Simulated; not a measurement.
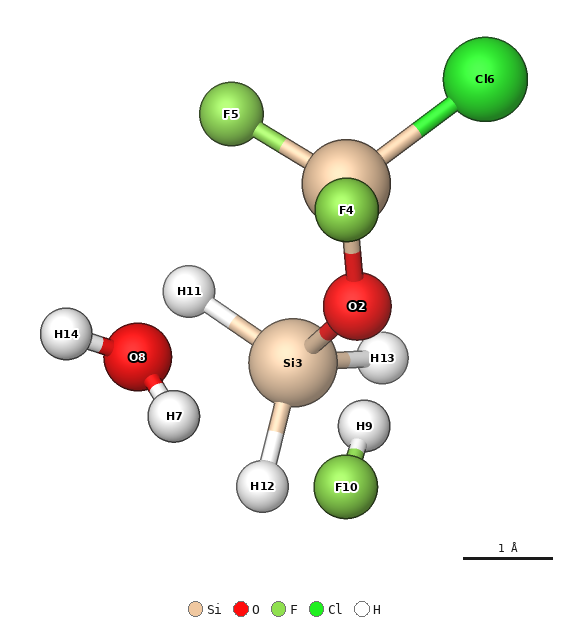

Fig. 1: The input geometry (ball-and-stick view, seen at an oblique angle; atoms are numbered from 1 in the order of the input).

## Si2H6ClO2F3: nudged elastic band

The run: nudged elastic band of Si2H6ClO2F3. Method and program: RKS PBE0-D4/def2-SVP.

Figures and captions count atoms from 1; the log counts them from 0 in places.

What the program printed
```
Functional definition: PBE0
  name "PBE0"
  cite "Adamo & Barone, J. Chem. Phys. 110, 6158 (1999) doi:10.1063/1.478522"
  cite "Perdew, Burke & Ernzerhof, Phys. Rev. Lett. 77, 3865 (1996) doi:10.1103/PhysRevLett.77.3865"
  parent pbe
  parameter a = 0.25
  parameter kappa = 0.804
  parameter beta = 0.06672455060314922
  exchange = (1 - a)*pbe_x(kappa = kappa, mu = beta*pi^2/3) + a*exact_x
  correlation = pbe_c(beta = beta)
1536 factors; integrals over basis functions are off by at most 3.9e-4 eV
mean field evaluation 1: about -40577.4968 eV, gradient 7.3e1 eV
mean field evaluation 2: about -40569.8994 eV, gradient 1.0e2 eV
mean field evaluation 4: about -40586.0277 eV, gradient 3.4e0 eV
mean field evaluation 8: about -40586.0612 eV, gradient 1.8e-1 eV
mean field evaluation 16: about -40586.0613 eV, gradient 5.0e-5 eV
mean field -40586.06129011 eV, -1491.5102421910 hartree, gradient 5.0e-5 eV, S^2 0.000000; 0 other end points of the search recorded, 0 dependent functions left out
the calculation of the forces begins
reference -40586.06131857 eV, -1491.5102432369 hartree; 47, 47 occupied and 107, 107 virtual orbitals, 1536 factors
1541 factors; integrals over basis functions are off by at most 1.2e-3 eV
mean field evaluation 32: about -40586.2560 eV, gradient 7.7e-5 eV
mean field -40586.25600485 eV, -1491.5173978257 hartree, gradient 7.7e-5 eV, S^2 0.000000; 0 other end points of the search recorded, 0 dependent functions left out
[... from here on the field's lines of each further geometry are left out, up to the last ...]
WARN: NEB end point (image 0): max|allowed force component| = 9.434e-1 eV/Å (the criterion of neb.relax_end_points is 1.000e-2). That is over neb.f_tol: it is no minimum, so the barrier can be far off. Relax it first
WARN: NEB end point (image 6): max|allowed force component| = 9.239e-1 eV/Å (the criterion of neb.relax_end_points is 1.000e-2). That is over neb.f_tol: it is no minimum, so the barrier can be far off. Relax it first
NEB iter   1: max|band force component| = 4.496e0 eV/Å  barrier→ = 2.5966 eV  barrier← = 2.7901 eV  Δτ_max = 0.2000 Å  (189 SCF iters)
NEB iter   2: max|band force component| = 2.480e0 eV/Å  barrier→ = 0.8312 eV  barrier← = 1.0247 eV  Δτ_max = 0.2000 Å  (148 SCF iters)
NEB iter   3: max|band force component| = 5.536e0 eV/Å  barrier→ = 0.5596 eV  barrier← = 0.7532 eV  Δτ_max = 0.0987 Å  (155 SCF iters)
NEB iter   4: max|band force component| = 1.148e0 eV/Å  barrier→ = 0.1333 eV  barrier← = 0.3268 eV  Δτ_max = 0.1991 Å  (147 SCF iters)
NEB iter   5: max|band force component| = 8.779e-1 eV/Å  barrier→ = 0.0701 eV  barrier← = 0.2636 eV  Δτ_max = 0.1643 Å  (147 SCF iters)
NEB iter   6: max|band force component| = 5.477e-1 eV/Å  barrier→ = 0.0509 eV  barrier← = 0.2444 eV  Δτ_max = 0.1438 Å  (145 SCF iters)
NEB iter   7: max|band force component| = 5.002e-1 eV/Å  barrier→ = 0.0350 eV  barrier← = 0.2285 eV  Δτ_max = 0.2000 Å  (146 SCF iters)
NEB iter   8: max|band force component| = 2.241e0 eV/Å  barrier→ = 0.1283 eV  barrier← = 0.3218 eV  Δτ_max = 0.1002 Å  (150 SCF iters)
NEB iter   9: max|band force component| = 6.218e-1 eV/Å  barrier→ = -0.0214 eV  barrier← = 0.1721 eV  CI = image 4  Δτ_max = 0.2000 Å  (148 SCF iters)
NEB iter  10: max|band force component| = 9.430e-1 eV/Å  barrier→ = 0.0944 eV  barrier← = 0.2879 eV  CI = image 4  Δτ_max = 0.1011 Å  (145 SCF iters)
NEB iter  11: max|band force component| = 7.319e-1 eV/Å  barrier→ = 0.1210 eV  barrier← = 0.3145 eV  CI = image 4  Δτ_max = 0.0913 Å  (147 SCF iters)
NEB iter  12: max|band force component| = 2.783e-1 eV/Å  barrier→ = 0.1034 eV  barrier← = 0.2969 eV  CI = image 4  Δτ_max = 0.0348 Å  (141 SCF iters)
NEB iter  13: max|band force component| = 1.401e-1 eV/Å  barrier→ = 0.0929 eV  barrier← = 0.2864 eV  CI = image 4  Δτ_max = 0.0933 Å  (145 SCF iters)
NEB iter  14: max|band force component| = 1.532e-1 eV/Å  barrier→ = 0.0869 eV  barrier← = 0.2805 eV  CI = image 4  Δτ_max = 0.0469 Å  (141 SCF iters)
NEB iter  15: max|band force component| = 1.321e-1 eV/Å  barrier→ = 0.0794 eV  barrier← = 0.2729 eV  CI = image 4  Δτ_max = 0.0469 Å  (138 SCF iters)
NEB iter  16: max|band force component| = 1.588e-1 eV/Å  barrier→ = 0.0740 eV  barrier← = 0.2675 eV  CI = image 4  Δτ_max = 0.0469 Å  (137 SCF iters)
NEB iter  17: max|band force component| = 1.629e-1 eV/Å  barrier→ = 0.0687 eV  barrier← = 0.2622 eV  CI = image 4  Δτ_max = 0.0939 Å  (149 SCF iters)
NEB iter  18: max|band force component| = 1.547e-1 eV/Å  barrier→ = 0.0580 eV  barrier← = 0.2515 eV  CI = image 4  Δτ_max = 0.0968 Å  (146 SCF iters)
NEB iter  19: max|band force component| = 1.573e-1 eV/Å  barrier→ = 0.0461 eV  barrier← = 0.2396 eV  CI = image 4  Δτ_max = 0.0955 Å  (146 SCF iters)
NEB iter  20: max|band force component| = 1.312e-1 eV/Å  barrier→ = 0.0369 eV  barrier← = 0.2304 eV  CI = image 4  Δτ_max = 0.0803 Å  (146 SCF iters)
NEB iter  21: max|band force component| = 1.016e-1 eV/Å  barrier→ = 0.0323 eV  barrier← = 0.2258 eV  CI = image 4  Δτ_max = 0.0690 Å  (146 SCF iters)
NEB iter  22: max|band force component| = 1.620e-1 eV/Å  barrier→ = 0.0300 eV  barrier← = 0.2235 eV  CI = image 4  Δτ_max = 0.0346 Å  (147 SCF iters)
NEB iter  23: max|band force component| = 9.993e-2 eV/Å  barrier→ = 0.0291 eV  barrier← = 0.2226 eV  CI = image 4  Δτ_max = 0.0346 Å  (144 SCF iters)
the calculation of the forces begins
reference -40586.26537700 eV, -1491.5177422461 hartree; 47, 47 occupied and 107, 107 virtual orbitals, 1543 factors
these checks for a lower state are left out or cut short: stability, starts, cluster_reference, orbital_swaps, neighbouring_geometries, increment
1541 factors; integrals over basis functions are off by at most 1.4e-3 eV
mean field -40586.10385731 eV, -1491.5118065070 hartree, gradient 2.7e-6 eV, S^2 0.000000; 0 other end points of the search recorded, 0 dependent functions left out
the calculation of the forces begins
reference -40586.10388454 eV, -1491.5118075076 hartree; 47, 47 occupied and 107, 107 virtual orbitals, 1541 factors
NEB iter  24: max|band force component| = 4.932e-2 eV/Å  barrier→ = 0.0291 eV  barrier← = 0.2226 eV  CI = image 4  CI's point: of a kind that is not told: the force calls were inconclusive, a negative curvature could not be distinguished from the path's own, the only one lies far off the path, or fixed occupations may fill a level only in part  Δτ_max = 0.0000 Å  (1261 SCF iters)
```

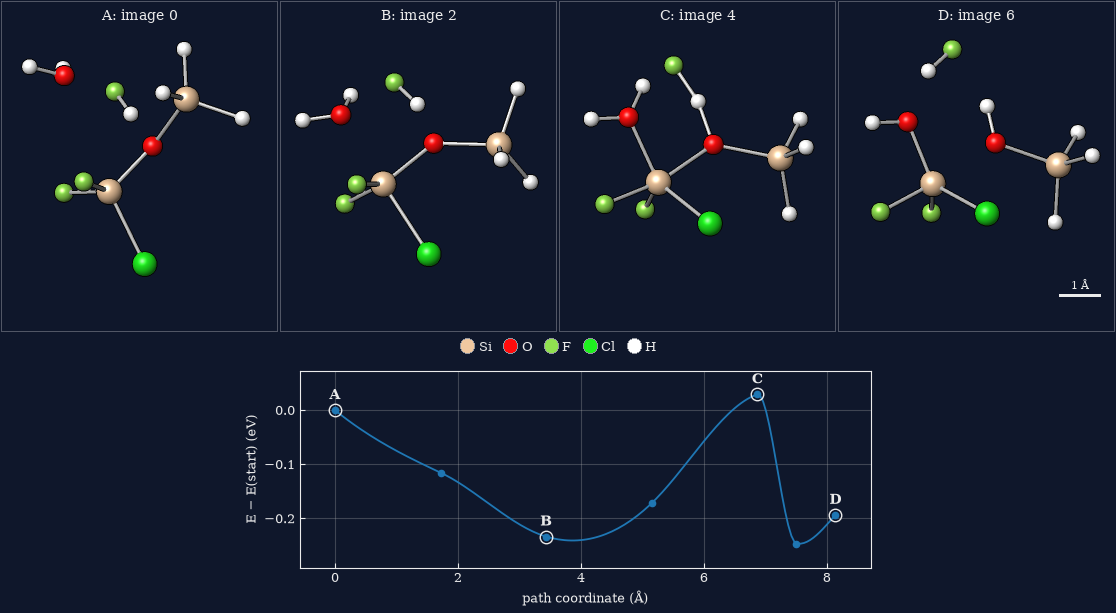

Fig. 2: Images of the last band (counted from 0; ball-and-stick, seen at a tilt) above the energy along the path; the line is a cubic interpolation that uses the forces. The highest image is number 4, 0.029 eV above the start and 0.223 eV above the end (the climbing image); the end lies 0.194 eV below the start. The path is 8.14 Å long. The band converged in 24 iterations. The end points carry forces over 0.1 eV/Å, so they aren't fully relaxed minima and the barriers are approximate.

```
WARN: NEB end point (image 0): the path dips 0.233538 eV below it before the top, so the barrier from the dip is that much higher. The path crosses a lower well, or the end point is a saddle point, which neb.relax_end_points tests for
Total energy: -40586.37376670 eV, -1491.5217254940 hartree
Atom 0 at    -0.441053     0.572291     1.089507 Å, force    -0.026334     0.006775    -0.010533 eV/Å
Atom 1 at     0.070999    -0.026341    -0.523714 Å, force    -0.027573    -0.006238    -0.002318 eV/Å
Atom 2 at    -0.797610    -0.210218    -1.982109 Å, force     0.021488     0.006782     0.012657 eV/Å
Atom 3 at     0.050821     2.077411     0.766804 Å, force    -0.006635     0.022480    -0.004968 eV/Å
Atom 4 at    -0.742711     0.815755     2.690311 Å, force     0.016358    -0.008580    -0.005127 eV/Å
Atom 5 at    -2.427529     0.097957     0.676950 Å, force     0.015778    -0.002121    -0.009369 eV/Å
Atom 6 at     1.709961    -0.670601     0.944801 Å, force    -0.049650     0.016998     0.058026 eV/Å
Atom 7 at     0.898185    -0.477884     1.663565 Å, force     0.018797    -0.017661    -0.018954 eV/Å
Atom 8 at     1.274585    -0.344654    -0.537111 Å, force     0.051844    -0.027002     0.019095 eV/Å
Atom 9 at     2.263374    -0.685543    -0.184640 Å, force    -0.025228     0.009921    -0.035856 eV/Å
Atom 10 at    -1.630570    -1.439653    -1.946250 Å, force    -0.003614     0.001598    -0.000385 eV/Å
Atom 11 at     0.280918    -0.364009    -2.999178 Å, force    -0.003675     0.002982    -0.002200 eV/Å
Atom 12 at    -1.605570     1.004032    -2.259273 Å, force    -0.003349    -0.001765     0.003619 eV/Å
Atom 13 at     1.096199    -0.348548     2.600636 Å, force     0.021791    -0.004170    -0.003687 eV/Å
Dipole moment:     0.310530    -0.425889    -0.052860 e Å
```

The last band as extended XYZ (Å, eV, eV/Å)
```
14
Properties=species:S:1:pos:R:3:forces:R:3 image=0 energy=-40586.40284
Si   -0.8388    1.1282    0.9679   -0.3574   0.3505  -0.3516
O    -0.4950    0.5700   -0.5061    0.3078   0.2702  -0.3555
Si   -0.8775   -0.8215   -1.3649   -0.0033  -0.4379  -0.2399
F     0.4490    1.7728    1.5919    0.9434   0.4694   0.4452
F    -1.3765   -0.0018    1.9172   -0.3832  -0.8065   0.6548
Cl   -2.2575    2.5558    0.8504   -0.2200   0.2156  -0.0330
H     2.0463   -0.6758    0.5454    0.0995   0.1362  -0.0654
O     1.2816   -1.1389    0.9057   -0.3480   0.0328  -0.1514
H     1.2616    0.8970   -0.8436    0.0141   0.0053   0.0254
F     2.1930    0.8423   -0.9110   -0.1011  -0.0873   0.0794
H    -1.4412   -1.8353   -0.4498   -0.0738  -0.1032   0.0847
H     0.3600   -1.2812   -2.0260    0.1099  -0.0514  -0.0843
H    -1.8860   -0.4286   -2.3778   -0.0977   0.0178  -0.1051
H     1.5811   -1.5830    1.7010    0.1098  -0.0115   0.0968
14
Properties=species:S:1:pos:R:3:forces:R:3 image=1 energy=-40586.51824
Si   -0.5485    0.7442    1.0190   -0.0220  -0.0073   0.0277
O    -0.2347    0.3880   -0.5775    0.0168  -0.0170  -0.0180
Si   -0.9554   -0.7357   -1.6233    0.0120   0.0324   0.0162
F     0.5326    1.7269    1.6939   -0.0204  -0.0343  -0.0105
F    -1.2323   -0.3604    1.9696    0.0338   0.0233  -0.0015
Cl   -2.1559    2.0340    0.8052    0.0171  -0.0322  -0.0021
H     1.8232   -0.3711    0.6749   -0.0089   0.0051   0.0227
O     1.0815   -0.6834    1.2345   -0.0097   0.0163  -0.0013
H     1.3702    0.6500   -0.8719    0.0135  -0.0118   0.0017
F     2.3036    0.5445   -0.7324   -0.0050  -0.0070  -0.0064
H    -1.7894   -1.6607   -0.8099   -0.0114  -0.0009  -0.0150
H     0.1626   -1.4609   -2.2852   -0.0185  -0.0063  -0.0150
H    -1.7786   -0.0114   -2.6258   -0.0045   0.0083  -0.0056
H     1.4210   -0.8041    2.1292    0.0072   0.0315   0.0072
14
Properties=species:S:1:pos:R:3:forces:R:3 image=2 energy=-40586.63638
Si   -0.5035    0.4897    1.0238   -0.0029   0.0281   0.0405
O    -0.0527   -0.0320   -0.5045   -0.0256  -0.0286   0.0004
Si   -1.0427   -0.5449   -1.7959    0.0245   0.0272  -0.0012
F     0.2632    1.7960    1.5850   -0.0074  -0.0007  -0.0129
F    -1.1206   -0.4954    2.1424    0.0111  -0.0008  -0.0249
Cl   -2.3082    1.4054    0.4697    0.0026  -0.0188  -0.0013
H     1.9355   -0.2438    0.9160    0.0049   0.0029   0.0076
O     1.2069   -0.4768    1.5396   -0.0008   0.0006   0.0047
H     1.5050    0.2131   -0.7786   -0.0008  -0.0168   0.0024
F     2.4357    0.2908   -0.5695    0.0006  -0.0135  -0.0019
H    -2.1757   -1.3392   -1.2564   -0.0040  -0.0075  -0.0127
H    -0.1410   -1.4033   -2.6138   -0.0099   0.0039  -0.0068
H    -1.5036    0.6188   -2.5949   -0.0040   0.0064   0.0043
H     1.5015   -0.2785    2.4373    0.0115   0.0176   0.0017
14
Properties=species:S:1:pos:R:3:forces:R:3 image=3 energy=-40586.57449
Si   -0.5512    0.4776    1.0541   -0.0136   0.0262   0.0136
O    -0.0827   -0.2205   -0.4119   -0.0293  -0.0153  -0.0107
Si   -0.9369   -0.3462   -1.8894    0.0072  -0.0132  -0.0228
F     0.0471    1.9704    1.1754   -0.0023  -0.0267   0.0340
F    -0.9923   -0.0901    2.5087   -0.0238  -0.0835   0.0036
Cl   -2.5376    0.8562    0.4620    0.0028   0.0660  -0.0314
H     1.9134   -0.2973    1.0099    0.0148   0.0242   0.0161
O     1.1601   -0.2682    1.6541    0.0269   0.0214  -0.0125
H     1.4541   -0.3961   -0.6612    0.0018   0.0010  -0.0023
F     2.4027   -0.4303   -0.4921    0.0209   0.0156  -0.0234
H    -1.9901   -1.3870   -1.7932   -0.0236   0.0048   0.0148
H     0.1351   -0.7905   -2.8280   -0.0061  -0.0370   0.0214
H    -1.4642    0.9663   -2.3358    0.0116   0.0028  -0.0045
H     1.4424   -0.0444    2.5479    0.0126   0.0137   0.0042
14
Properties=species:S:1:pos:R:3:forces:R:3 image=4 energy=-40586.37374
Si   -0.4411    0.5723    1.0895   -0.0263   0.0068  -0.0105
O     0.0710   -0.0263   -0.5237   -0.0276  -0.0062  -0.0023
Si   -0.7976   -0.2102   -1.9821    0.0215   0.0068   0.0127
F     0.0508    2.0774    0.7668   -0.0066   0.0225  -0.0050
F    -0.7427    0.8158    2.6903    0.0164  -0.0086  -0.0051
Cl   -2.4275    0.0980    0.6770    0.0158  -0.0021  -0.0094
H     1.7100   -0.6706    0.9448   -0.0496   0.0170   0.0580
O     0.8982   -0.4779    1.6636    0.0188  -0.0177  -0.0190
H     1.2746   -0.3447   -0.5371    0.0518  -0.0270   0.0191
F     2.2634   -0.6855   -0.1846   -0.0252   0.0099  -0.0359
H    -1.6306   -1.4397   -1.9463   -0.0036   0.0016  -0.0004
H     0.2809   -0.3640   -2.9992   -0.0037   0.0030  -0.0022
H    -1.6056    1.0040   -2.2593   -0.0033  -0.0018   0.0036
H     1.0962   -0.3485    2.6006    0.0218  -0.0042  -0.0037
14
Properties=species:S:1:pos:R:3:forces:R:3 image=5 energy=-40586.64915
Si   -0.4412    0.5697    1.2087    0.0006  -0.0055   0.0107
O     0.1038   -0.0610   -0.5551    0.0022   0.0051   0.0007
Si   -0.7610   -0.1374   -2.0426   -0.0022  -0.0003  -0.0077
F     0.0106    2.0393    0.7125   -0.0055   0.0025  -0.0023
F    -0.8349    0.9776    2.7463    0.0004   0.0130  -0.0029
Cl   -2.3589   -0.0212    0.6721    0.0060  -0.0075   0.0019
H     1.9606   -0.8059    0.8105    0.0103  -0.0059  -0.0069
O     0.7851   -0.4891    1.7226   -0.0043   0.0009   0.0006
H     1.0695   -0.3158   -0.5878   -0.0084   0.0002  -0.0049
F     2.4416   -0.8295   -0.0318    0.0058  -0.0078   0.0058
H    -1.6025   -1.3582   -2.0835    0.0011  -0.0012  -0.0015
H     0.3233   -0.2227   -3.0594    0.0002   0.0046  -0.0008
H    -1.5499    1.1071   -2.1976    0.0001   0.0012   0.0049
H     0.8539   -0.4530    2.6854   -0.0061   0.0008   0.0024
14
Properties=species:S:1:pos:R:3:forces:R:3 image=6 energy=-40586.59635
Si   -0.5017    0.6308    1.1892   -0.1757  -0.7381  -0.2531
O     0.1238   -0.1349   -0.5770    0.0808   0.1332   0.5621
Si   -0.7121   -0.2113   -2.0460   -0.2782  -0.0397  -0.3963
F    -0.2865    2.0344    0.4820    0.1514   0.9239  -0.5018
F    -0.9079    1.1830    2.6538   -0.1569   0.2229   0.6324
Cl   -2.2862   -0.3039    0.7868   -0.2429  -0.1357  -0.0862
H     1.9982   -0.7614    0.8943    0.0303  -0.0408  -0.0944
O     0.8348   -0.2062    1.7458    0.4748  -0.3279  -0.0141
H     1.0533   -0.4542   -0.5798    0.3446  -0.1254   0.1052
F     2.4780   -0.9995    0.0925   -0.1390   0.0754   0.0051
H    -1.4783   -1.4724   -2.1286   -0.0743  -0.1266  -0.0383
H     0.3422   -0.1810   -3.0869    0.0937   0.0073  -0.1054
H    -1.5886    0.9721   -2.1220   -0.0881   0.1205  -0.0243
H     0.9311   -0.0955    2.6961   -0.0206   0.0508   0.2091
```

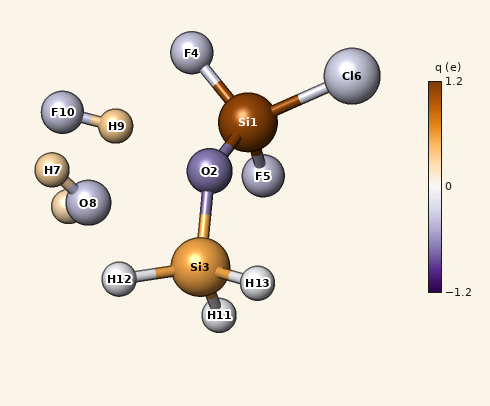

Fig. 3: Mulliken charges, as the colour of each atom (ball-and-stick view, seen at an oblique angle; atoms are numbered from 1 in the order of the input). By element: Si +0.55 to +1.10, O −0.68 to −0.35, F −0.37 to −0.32, Cl −0.27 and H −0.08 to +0.33 e.

The run was set up as follows.

Input file
```yaml
crystal:
  periodic: [false, false, false]
  atoms:
    - {symbol: Si, position_ang: [-0.838760, 1.128196, 0.967949]}
    - {symbol: O, position_ang: [-0.494972, 0.570010, -0.506074]}
    - {symbol: Si, position_ang: [-0.877489, -0.821455, -1.364932]}
    - {symbol: F, position_ang: [0.449004, 1.772816, 1.591896]}
    - {symbol: F, position_ang: [-1.376546, -0.001788, 1.917188]}
    - {symbol: Cl, position_ang: [-2.257485, 2.555799, 0.850401]}
    - {symbol: H, position_ang: [2.046308, -0.675792, 0.545381]}
    - {symbol: O, position_ang: [1.281570, -1.138928, 0.905680]}
    - {symbol: H, position_ang: [1.261589, 0.897033, -0.843569]}
    - {symbol: F, position_ang: [2.193023, 0.842336, -0.910952]}
    - {symbol: H, position_ang: [-1.441249, -1.835333, -0.449826]}
    - {symbol: H, position_ang: [0.359990, -1.281203, -2.026020]}
    - {symbol: H, position_ang: [-1.886040, -0.428648, -2.377780]}
    - {symbol: H, position_ang: [1.581058, -1.583046, 1.700958]}
basis:
  gaussian: {orbitals: def2-SVP}
hamiltonian: {xc: pbe0, dispersion: d4}
neb:
  images: 5
  climbing: true
  max_iterations: 40
  initial_path: idpp
  final_atoms:
    - {symbol: Si, position_ang: [-0.221804, 0.641503, 1.266172]}
    - {symbol: O, position_ang: [-0.003590, -0.136179, -0.589840]}
    - {symbol: Si, position_ang: [-1.128982, -0.177864, -1.852480]}
    - {symbol: F, position_ang: [-0.111694, 2.040519, 0.526485]}
    - {symbol: F, position_ang: [-0.295643, 1.199936, 2.781972]}
    - {symbol: Cl, position_ang: [-2.081282, -0.231488, 1.246123]}
    - {symbol: H, position_ang: [2.113950, -0.831584, 0.460492]}
    - {symbol: O, position_ang: [1.172464, -0.242101, 1.534216]}
    - {symbol: H, position_ang: [0.893721, -0.486222, -0.785319]}
    - {symbol: F, position_ang: [2.408168, -1.081679, -0.423042]}
    - {symbol: H, position_ang: [-1.937331, -1.412418, -1.770848]}
    - {symbol: H, position_ang: [-0.314035, -0.177645, -3.090081]}
    - {symbol: H, position_ang: [-1.962019, 1.034332, -1.747028]}
    - {symbol: H, position_ang: [1.468077, -0.139112, 2.443476]}
```

Run as:
```bash
dft run in.yaml --threads 4 --pin off --events-out ev --progress --plain --max-ram 66560MiB --backend cuda --devices 0, --max-vram 37GiB
```

Results in brief

```json
{"quantity": "outcome", "value": "converged"}
{"quantity": "highest image above the start", "value": "0.029 eV"}
{"quantity": "highest image above the end", "value": "0.223 eV"}
{"quantity": "dipole moment (one image of the band)", "value": "2.54 D"}
{"quantity": "hardware", "value": "4 CPU threads and a GPU, shared host"}
{"quantity": "wall time", "value": "3.5 min (CPU time 5.2 min)"}
{"quantity": "peak memory", "value": "0.92 GiB"}
```

Hardware used: one NVIDIA H100 GPU, with 4 threads of AMD EPYC 7R13. The machine and GPU were shared, and the program was a development build.
